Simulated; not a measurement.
# How much light does one layer of PdTe₂ absorb?

A sheet of PdTe₂, a = 4.028 Å in the plane. Its cell was built from a single layer of PtTe₂, with all Pt replaced by Pd. The program computed the response with PBEsol, from independent transitions between the bands, on a mesh of 15 × 15 × 1 k-points, with Gaussian lines of 0.17 eV full width. The curve is for a free sheet in a vacuum, with light falling on it at a right angle.

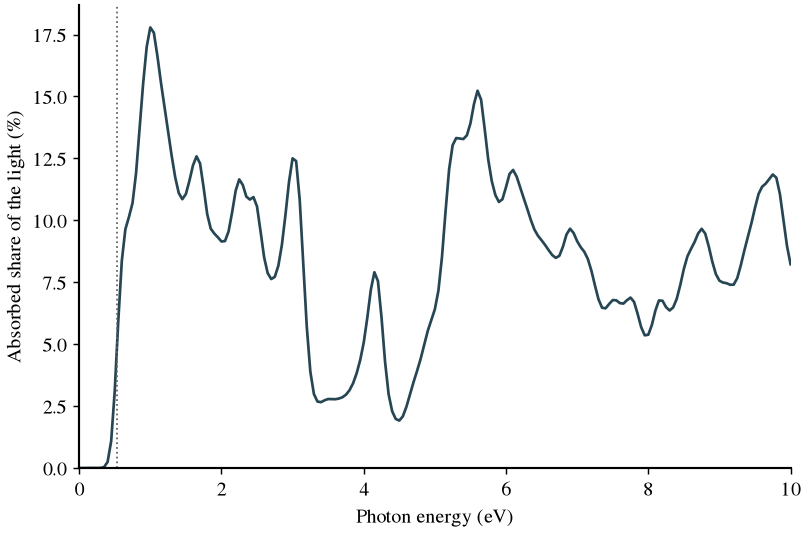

The dotted line marks the smallest vertical gap on the mesh, 0.54 eV. In the range drawn absorption is strongest at 1.0 eV, where the sheet takes up 17.8 % of the light.

Local fields are left out. The smallest gap of all, 0.31 eV on the mesh, is indirect; the weak absorption that sets in there needs phonons and is missing here. Two errors of the gap work against each other: PBEsol as a rule makes it too small, and leaving out spin–orbit coupling, which is sizeable for Te, as a rule makes it too large. Whether the sheet is stable in this form isn't tested.

Measured cost: 43 s on 4 threads of AMD EPYC 7R43 (Zen 3), shared host (SCF and optical response, PBEsol, Te2Pd, 3 atoms, k-mesh 8×8×1, cutoff 420 eV, dense mesh 15×15×1).
